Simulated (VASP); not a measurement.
**Dynamics of YN at finite temperature**

What do the atoms of YN do when heated? The start is a cell from a database of measured crystal structures.

Main program and level: VASP 6.6.1; PBE; plane waves and PAW (Y_sv, N).

### Step 1. The starting structure

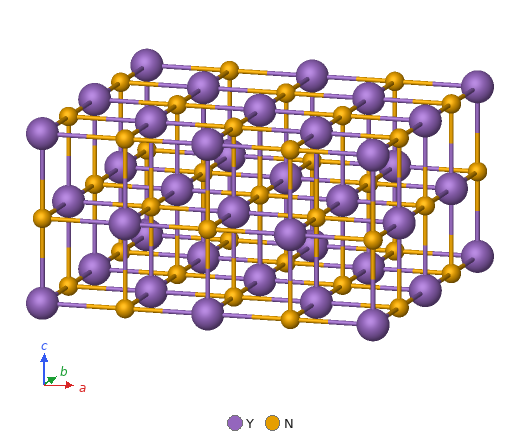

The starting structure, seen slightly off an axis (yttrium purple, nitrogen orange). 2×2×1 cells are drawn. This picture shows the conventional cell, with its axes. Some periodic images of atoms are drawn too.

Coordinates:

```cif
data_structure
_symmetry_space_group_name_H-M 'P 1'
_symmetry_Int_Tables_number 1
_cell_length_a 3.4486
_cell_length_b 3.4486
_cell_length_c 3.4486
_cell_angle_alpha 60.000
_cell_angle_beta 60.000
_cell_angle_gamma 60.000
_cell_volume 29.00
loop_
_atom_site_label
_atom_site_type_symbol
_atom_site_fract_x
_atom_site_fract_y
_atom_site_fract_z
_atom_site_occupancy
Y1 Y 0.00000 0.00000 0.00000 1
N2 N 0.50000 0.50000 0.50000 1
```

### Step 2. Relax the host

The later steps need the crystal at this functional's own lattice; a raised cutoff keeps the stress reliable while the cell changes.

The input, INCAR:

```
SYSTEM = YN
PREC = Accurate
ENCUT = 520
EDIFF = 1E-06
NELM = 120
ISMEAR = 0
SIGMA = 0.1
LREAL = .FALSE.
ALGO = Normal
GGA = PE
NBANDS = 14
LORBIT = 11
LWAVE = .FALSE.
LCHARG = .FALSE.
KPAR = 4
IBRION = 2
NSW = 40
ISIF = 3
EDIFFG = -0.02
POTIM = 0.4
```

The input, POSCAR:

```
YN
1.0
    0.0000000000      2.4385000000      2.4385000000
    2.4385000000      0.0000000000      2.4385000000
    2.4385000000      2.4385000000      0.0000000000
Y N
1 1
Direct
    0.0000000000      0.0000000000      0.0000000000
    0.5000000000      0.5000000000      0.5000000000
```

The input, KPOINTS:

```
Automatic mesh
0
Gamma
7 7 7
0 0 0
```

The projector-augmented-wave data sets are Y_sv and N (PBE family, release 64).

Launch:

```console
mpirun -np 4 vasp_std
```

Log:

```text
[banner, memory and clock lines left out]
running    4 mpi-ranks, on    1 nodes
 distrk:  each k-point on    1 cores,    4 groups
 distr:  one band on    1 cores,    1 groups

 POSCAR found type information on POSCAR Y N
 POSCAR found :  2 types and       2 ions
 LDA part: xc-table for (Slater+PW92), standard interpolation
 POSCAR, INCAR and KPOINTS ok, starting setup
 FFT: planning ... GRIDC
 FFT: planning ... GRID_SOFT
 FFT: planning ... GRID
 WAVECAR not read
 entering main loop
       N       E                     dE             d eps       ncg     rms          rms(c)
DAV:   1     0.538142815820E+02    0.53814E+02   -0.85295E+03   560   0.115E+03
DAV:   2    -0.187634651677E+02   -0.72578E+02   -0.65993E+02   732   0.240E+02
DAV:   3    -0.218456011440E+02   -0.30821E+01   -0.30667E+01   666   0.417E+01
DAV:   4    -0.219158149278E+02   -0.70214E-01   -0.70190E-01   658   0.629E+00
DAV:   5    -0.219188007265E+02   -0.29858E-02   -0.29857E-02   716   0.101E+00    0.314E+01
DAV:   6    -0.184359431345E+02    0.34829E+01   -0.10111E+01   634   0.265E+01    0.335E+01
DAV:   7    -0.182457336595E+02    0.19021E+00   -0.86601E-01   658   0.706E+00    0.242E+01
DAV:   8    -0.182411613119E+02    0.45723E-02   -0.28208E-01   772   0.475E+00    0.974E+00
DAV:   9    -0.182201459961E+02    0.21015E-01   -0.36776E-02   662   0.189E+00    0.132E+00
DAV:  10    -0.182206040219E+02   -0.45803E-03   -0.24558E-03   662   0.428E-01    0.510E-01
DAV:  11    -0.182206613707E+02   -0.57349E-04   -0.18689E-04   632   0.127E-01    0.142E-01
DAV:  12    -0.182206591490E+02    0.22217E-05   -0.37522E-05   642   0.442E-02    0.197E-02
DAV:  13    -0.182206599881E+02   -0.83914E-06   -0.13843E-06   510   0.128E-02
   1 F= -.18220660E+02 E0= -.18220547E+02  d E =-.182207E+02
 curvature:   0.00 expect dE= 0.000E+00 dE for cont linesearch  0.000E+00
 trial: gam= 0.00000 g(F)=  0.300E-62 g(S)=  0.154E-01 ort = 0.000E+00 (trialstep = 0.100E+01)
 search vector abs. value=  0.154E-01
 bond charge predicted
       N       E                     dE             d eps       ncg     rms          rms(c)
DAV:   1    -0.183040949466E+02   -0.83436E-01   -0.16720E+00   874   0.966E+00    0.291E+00
DAV:   2    -0.182319666355E+02    0.72128E-01   -0.12608E-01   738   0.269E+00    0.126E+00
DAV:   3    -0.182192006476E+02    0.12766E-01   -0.69965E-02   914   0.161E+00    0.131E+00
DAV:   4    -0.182200044267E+02   -0.80378E-03   -0.41678E-03   784   0.450E-01    0.887E-01
DAV:   5    -0.182226381237E+02   -0.26337E-02   -0.28709E-03   896   0.301E-01    0.777E-02
DAV:   6    -0.182227000181E+02   -0.61894E-04   -0.28665E-04   856   0.103E-01    0.590E-02
DAV:   7    -0.182227433059E+02   -0.43288E-04   -0.55124E-05   862   0.554E-02    0.273E-03
DAV:   8    -0.182227432907E+02    0.15182E-07   -0.19844E-06   532   0.870E-03
   2 F= -.18222743E+02 E0= -.18222687E+02  d E =-.208330E-02
 trial-energy change:   -0.002083  1 .order   -0.002246   -0.015387    0.010895
 step:   0.5764(harm=  0.5855)  dis= 0.00000  next Energy=   -18.225063 (dE=-0.440E-02)
 bond charge predicted
       N       E                     dE             d eps       ncg     rms          rms(c)
DAV:   1    -0.182394598242E+02   -0.16717E-01   -0.29979E-01   876   0.411E+00    0.123E+00
DAV:   2    -0.182268799582E+02    0.12580E-01   -0.20643E-02   706   0.110E+00    0.502E-01
DAV:   3    -0.182244767531E+02    0.24032E-02   -0.11340E-02   900   0.676E-01    0.552E-01
DAV:   4    -0.182245684995E+02   -0.91746E-04   -0.85145E-04   826   0.202E-01    0.371E-01
DAV:   5    -0.182250227811E+02   -0.45428E-03   -0.52275E-04   918   0.126E-01    0.402E-02
DAV:   6    -0.182250242054E+02   -0.14243E-05   -0.45828E-05   798   0.506E-02    0.432E-02
DAV:   7    -0.182250380637E+02   -0.13858E-04   -0.13305E-05   862   0.294E-02    0.155E-03
DAV:   8    -0.182250379686E+02    0.95086E-07   -0.37001E-07   374   0.501E-03
   3 F= -.18225038E+02 E0= -.18224962E+02  d E =-.437798E-02
 curvature:  -0.29 expect dE=-0.523E-07 dE for cont linesearch -0.523E-07
 trial: gam=-0.00340 g(F)=  0.266E-62 g(S)=  0.179E-06 ort = 0.524E-04 (trialstep = 0.915E+00)
 search vector abs. value=  0.102E-09
 reached required accuracy - stopping structural energy minimisation
```

The job ended after 29 s (4 MPI ranks of AMD EPYC 7R43, shared host; peak memory 0.58 GiB).

The logs omit lines about the potential files and the build; timing stands in the text.

From OUTCAR (step 2):

```text
ion  position               nearest neighbor table
   1  0.000  0.000  0.000-   2 2.44   2 2.44   2 2.44   2 2.44   2 2.44   2 2.44
   2  0.500  0.500  0.500-   1 2.44   1 2.44   1 2.44   1 2.44   1 2.44   1 2.44

  LATTYP: Found a face centered cubic cell.
 ALAT       =     4.8770000000

 Subroutine GETGRP returns: Found 48 space group operations
 (whereof 48 operations were pure point group operations)

The static configuration has the point symmetry O_h .

 Found     20 irreducible k-points:

   k-points           NKPTS =     20   k-points in BZ     NKDIM =     20   number of bands    NBANDS=     14

   dimension x,y,z NGX =    28 NGY =   28 NGZ =   28
   dimension x,y,z NGXF=    56 NGYF=   56 NGZF=   56

   ENCUT  =  520.0 eV  38.22 Ry    6.18 a.u.   6.41  6.41  6.41*2*pi/ulx,y,z

   NELECT =      16.0000    total number of electrons

 k-points in reciprocal lattice and weights: Automatic mesh
   0.00000000  0.00000000  0.00000000       0.003
   0.14285714  0.00000000  0.00000000       0.023
   0.28571429  0.00000000  0.00000000       0.023
   0.42857143  0.00000000  0.00000000       0.023
   0.14285714  0.14285714  0.00000000       0.017
   0.28571429  0.14285714  0.00000000       0.070
   0.42857143  0.14285714  0.00000000       0.070
  -0.42857143  0.14285714  0.00000000       0.070
  -0.28571429  0.14285714  0.00000000       0.070
[...]
-0.42857143  0.42857143  0.14285714       0.070
  -0.28571429  0.42857143  0.14285714       0.070

 average (electrostatic) potential at core
       1 -34.7230       2 -62.7097

 E-fermi :   4.2396

 k-point     1 :       0.0000    0.0000    0.0000
  band No.  band energies     occupation
    ...
      4     -16.4325      2.00000
      5      -8.7876      2.00000
      6       4.1011      1.94996
      7       4.1011      1.94996
      8       4.1011      1.94996
      9       7.2194      0.00000
     10       7.2194      0.00000
     11       7.2194      0.00000
     12       8.1609      0.00000
     13       9.1748      0.00000
    ...

 k-point     2 :       0.1429    0.0000    0.0000
  band No.  band energies     occupation
    ...
      4     -16.4481      2.00000
      5      -8.4566      2.00000
      6       2.9829      2.00000
      7       3.4875      2.00000
      8       3.4875      2.00000
      9       7.3584      0.00000
     10       7.6954      0.00000
     11       7.6954      0.00000
     12       9.2353      0.00000
     13      10.1296      0.00000
    ...

 k-point     3 :       0.2857    0.0000    0.0000
  band No.  band energies     occupation
    ...
      4     -16.4827      2.00000
      5      -7.7340      2.00000
      6       1.2876      2.00000
      7       2.5300      2.00000
      8       2.5300      2.00000
      9       7.9573      0.00000
     10       8.8830      0.00000
     11       8.8830      0.00000
     12      10.9120      0.00000
     13      12.0790      0.00000
    ...

  Total        0.0017564      0.0017564      0.0017564      0.0000000      0.0000000     -0.0000000
  in kB        0.0953856      0.0953856      0.0953856      0.0000000      0.0000000     -0.0000000
  external PRESSURE =       0.0953856 kB  Pullay stress =       0.0000000 kB

  energy-cutoff  :      520.00
  volume of cell :       29.50
      direct lattice vectors                 reciprocal lattice vectors
     0.000000000  2.452483041  2.452483041    -0.203875008  0.203875008  0.203875008
     2.452483041  0.000000000  2.452483041     0.203875008 -0.203875008  0.203875008
     2.452483041  2.452483041  0.000000000     0.203875008  0.203875008 -0.203875008

 POSITION                                       TOTAL-FORCE (eV/Angst)
 -----------------------------------------------------------------------------------
      0.00000      0.00000      0.00000        -0.000000     -0.000000      0.000000
      2.45248      2.45248      2.45248         0.000000      0.000000     -0.000000
 -----------------------------------------------------------------------------------
    total drift:                                0.000000      0.000000      0.000000

  FREE ENERGIE OF THE ION-ELECTRON SYSTEM (eV)
  ---------------------------------------------------
  free  energy   TOTEN  =       -18.2250379686 eV

  energy  without entropy=      -18.2248855139  energy(sigma->0) =      -18.22496174

 reached required accuracy - stopping structural energy minimisation

 total charge
# of ion       s       p       d       f       tot
--------------------------------------------------
    1        2.192   6.527   1.047   0.092   9.857
    2        1.244   2.409   0.000   0.000   3.653
--------------------------------------------------
tot          3.436   8.936   1.047   0.092  13.510

[... 3 further parts left out ...]
```

CONTCAR:

```
YN
   1.00000000000000
     0.0000000000000000    2.4524830407365386    2.4524830407365386
     2.4524830407365386    0.0000000000000000    2.4524830407365386
     2.4524830407365386    2.4524830407365386    0.0000000000000000
  Y               N
     1     1
Direct
     0.0000000000000000    0.0000000000000000    0.0000000000000000
     0.5000000000000000    0.5000000000000000    0.5000000000000000
```

The gap is read on the k-mesh alone, so it is an upper bound where the band edges lie off the mesh. The run keeps the 48 symmetry operations of its start, so it cannot find a distortion of lower symmetry.

Step by step:

```tsv
step	energy less that of the first step (eV)	largest force (eV/Å)	pressure (GPa)	volume (Å³)
1	0.0000	0.0000	2.85	29.00
2	-0.0021	0.0000	-1.96	29.87
3	-0.0044	0.0000	0.01	29.50
```

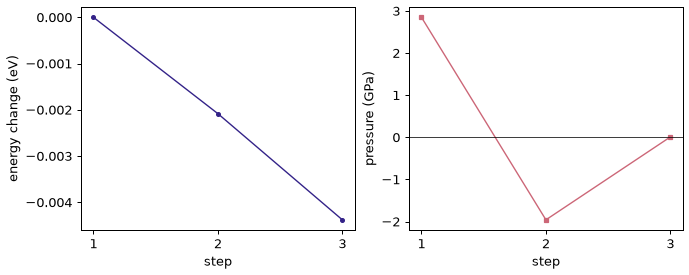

Energy and pressure along the relaxation.

```tsv
conventional cell, symmetrised	before	after	change
a (Å)	4.877	4.905	+0.6 %
b (Å)	4.877	4.905	+0.6 %
c (Å)	4.877	4.905	+0.6 %
volume (Å³/atom)	14.50	14.75	+1.7 %
```

The relaxed structure:

```xyz
2
Lattice="0.0000 2.4525 2.4525 2.4525 0.0000 2.4525 2.4525 2.4525 0.0000" Properties=species:S:1:pos:R:3 pbc="T T T"
Y     0.0000    0.0000    0.0000
N     2.4525    2.4525    2.4525
```

This step gave:

```yaml
electronic_cycles: 29
electrons: 16
free_energy_toten: -18.23 eV
energy_at_zero_smearing: -18.22 eV
fermi_energy: 4.240 eV
metallic: no
gap_on_the_k_mesh: 0.2970 eV
least_direct_gap_on_the_k_mesh: 0.7209 eV
```

The run ended after 3 ionic steps, 0.004 eV below its first step, once forces and stress met EDIFFG = -0.02.

[end of part 1 of 4]

[Lines on the potential files, build, host, timing and source positions are cut from VASP's logs without a mark.]

[Logs are printed without paths, hosts, clocks, repeated set-up lines and the standing remarks that a program may print on its own settings, such as how far it seeks lower states.]

[Hosts, paths, dates, database ids (printed as entryN), source tags and the programs' standing remarks are cut or masked in the printed files.]

[Runs that stopped without an error message from VASP are left out.]
